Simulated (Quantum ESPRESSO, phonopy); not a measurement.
## TePb: static energy against volume, fitted and tested on a withheld row

System: TePb, 1 Te and 1 Pb in the cell, space group Fm-3m. From the study “Grüneisen parameters and expansion of TePb (Fm-3m)”.

Method: DFT PBE+D3(BJ), scalar-relativistic, plane waves, GBRV ultrasoft pseudopotentials (Quantum ESPRESSO 7.5). Settings shared by all rows: cutoff 40 Ry. The supercell is 7.6 Å across at its narrowest and was not tested against a larger one: only its own wavevectors are exact, and acoustic branches between them, with the entropy at low temperature, can be off.

The table, with one value held back:

```tsv
volume (Å³/atom)	static energy (meV/atom)
32.723	4.48
33.229	1.12
33.735	0.00
34.241	?
34.747	3.73
```

**Question.** Fit the rows given and predict the static energy at volume = 34.241 Å³/atom.

**Law.** Energy against volume follows the Birch–Murnaghan form, which is a polynomial in the Eulerian strain: second order (which fixes B′ at 4), a parabola in t = (V/33.735)^(−2/3) − 1. In symbols, E = c0 + c1 t + c2 t², with static energy in meV/atom.

**Fit.** Least squares on 4 rows gives c0 = -0.0067646, c1 = 8.3747 and c2 = 10247.3.

```tsv
volume (Å³/atom)	t	computed	fit	computed − fit
32.723	0.020513	4.48	4.477	0.003
33.229	0.010126	1.12	1.129	-0.009
33.735	0	0.00	-0.007	0.007
34.747	-0.019512	3.73	3.731	-0.001
```

The slope vanishes at t = -4.09e-4, so the minimum lies at V = 33.735 × (1 + t)^(−3/2) = 33.76 Å³/atom. There B = V d²E/dV² = (4/9)(1 + t)² (d²E/dt²) / V = 43.2 GPa.

**Prediction.** At volume = 34.241 Å³/atom, t = -0.0098762, so the law predicts 0.910 meV/atom. The computed value is 0.94 meV/atom, 0.030 above the prediction. The row lies between fitted rows, so this is an interpolation.

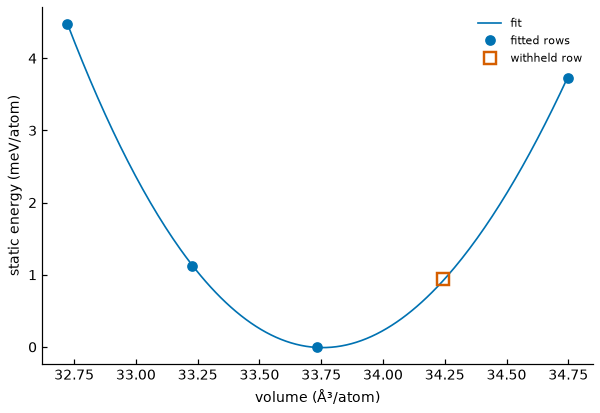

The rows, the fitted law and the withheld row.

Measured cost of this study's runs, whether or not they are used above (PBE+D3(BJ), TePb, cutoff 40 Ry), on shared hosts:

| program | run | atoms | k-mesh | supercell | hardware | runs | wall time |
| --- | --- | --- | --- | --- | --- | --- | --- |
| Quantum ESPRESSO's pw.x | SCF | 2 | 6×6×6 | – | 8 MPI ranks of Arm Neoverse N1 | 1 | 4.2 s |
| Quantum ESPRESSO's pw.x | cell relaxation | 2 | 8×8×8 | – | 8 MPI ranks of Arm Neoverse N1 | 1 | 23 s |
| Quantum ESPRESSO's pw.x | SCF | 2 | 8×8×8 | – | 8 MPI ranks of Arm Neoverse N1 | 6 | 8.4 to 10 s each |
| Quantum ESPRESSO's d3hess.x | Hessian of the dispersion term | 2 | 8×8×8 | – | 1 thread of Arm Neoverse N1 | 5 | 2.4 to 2.5 s each |
| Quantum ESPRESSO's ph.x | phonons by linear response | 2 | 8×8×8 | – | 8 MPI ranks of Arm Neoverse N1 | 6 | 2.4 to 2.5 min each |
| Quantum ESPRESSO's pw.x | SCF | 16 in the unit cell | 3×3×3 | 2×2×2 | 4 MPI ranks of Arm Neoverse N1 | 7 | 5.9 to 6.9 min each |

Each time is that of one step. Some steps read the files of earlier runs, which need not all be listed here.

[Logs are printed without paths, hosts, clocks, repeated set-up lines and the standing remarks that a program may print on its own settings, such as how far it seeks lower states.]

[Hosts, paths, dates, database ids (printed as entryN), source tags and the programs' standing remarks are cut or masked in the printed files.]

[A step with changed settings may run another functional than the one named; its input shows which.]
